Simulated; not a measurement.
# SO2: single-point calculation

The run: single-point calculation of SO2. Method and program: RKS wB97M-V/def2-TZVPPD.

The geometry comes from this level: PBE0-D4/def2-TZVP.

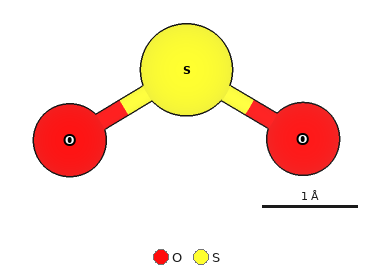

The structure (ball-and-stick view, seen at a tilt).

**Input file**
```yaml
crystal:
  periodic: [false, false, false]
  atoms:
    - {symbol: O, position_ang: [-0.016379, -1.224158, -1.693912]}
    - {symbol: S, position_ang: [-0.241970, 0.190455, -1.615341]}
    - {symbol: O, position_ang: [0.903419, 1.052393, -1.557387]}
basis:
  gaussian: {orbitals: "def2-TZVPPD.json"}
hamiltonian: {xc: {name: wB97M-V}}
```

Command:
```bash
dft run in.yaml --threads 4 --pin off --events-out ev --progress --plain --max-ram 9574MiB
```

**What the program printed**
```
Functional definition: wB97M-V
  name "wB97M-V"
  cite "Mardirossian & Head-Gordon, J. Chem. Phys. 144, 214110 (2016) doi:10.1063/1.4952647"
  cite "Becke, J. Chem. Phys. 107, 8554 (1997) doi:10.1063/1.475007"
  cite "Vydrov & Van Voorhis, J. Chem. Phys. 133, 244103 (2010) doi:10.1063/1.3521275"
  # Of w^i u^j: cxij and so on, Table III.
  parameter omega = 0.3/bohr
  parameter cx = 0.15
  parameter cx01 = 1.007
  parameter cx10 = 0.259
  parameter css00 = 0.443
  parameter css04 = -1.437
  parameter css10 = -4.535
  parameter css20 = -3.390
  parameter css43 = 4.278
  parameter cos00 = 1.000
  parameter cos10 = 1.358
  parameter cos20 = 2.924
  parameter cos21 = -8.812
  parameter cos60 = -1.390
  parameter cos61 = 9.142
  parameter b = 6.0
  parameter c = 0.01
  gx(w, u) = 1 - cx + cx01*u + cx10*w
  gss(w, u) = css00 + css04*u^4 + css10*w + css20*w^2 + css43*w^4*u^3
  gos(w, u) = cos00 + cos10*w + (cos20 + cos21*u)*w^2 + (cos60 + cos61*u)*w^6
  exchange = spin_sum(e_x_unif_sr(omega)*gx(b97_w, b97_u_x)) + cx*exact_x_sr(omega) + exact_x_lr(omega)
  correlation = spin_sum(e_c_pw_mod_same_spin*gss(b97_w, b97_u_same))
      + integral(e_c_pw_mod_opposite_spin*gos(b97_w_opposite, b97_u_opposite)) + vv10(b, c)
686 factors; their error is unknown
163 factors; integrals over basis functions are off by at most 3.9e-5 eV
mean field evaluation 1: about -14923.6862 eV, gradient 6.0e1 eV
mean field evaluation 2: about -14918.8680 eV, gradient 8.3e1 eV
mean field evaluation 4: about -14929.7243 eV, gradient 6.0e-1 eV
mean field evaluation 8: about -14929.7489 eV, gradient 9.9e-2 eV
mean field evaluation 16: about -14929.7489 eV, gradient 2.6e-5 eV
mean field -14929.74888811 eV, -548.6581518908 hartree, gradient 2.6e-5 eV, S^2 0.000000; 0 other end points of the search recorded, 0 dependent functions left out
reference -14929.74894457 eV, -548.6581539656 hartree; 16, 16 occupied and 115, 115 virtual orbitals, 686 factors
Total energy: -14929.74894457 eV, -548.6581539656 hartree
```

**Summary**

- outcome: converged
- total energy: −14929.7489 eV
- SCF solution under orbital rotations: stable
- hardware: 4 threads of AMD EPYC, 31 GiB of memory available, shared host
- wall time: 3.5 s (CPU time 12 s)
- peak memory: 0.45 GiB
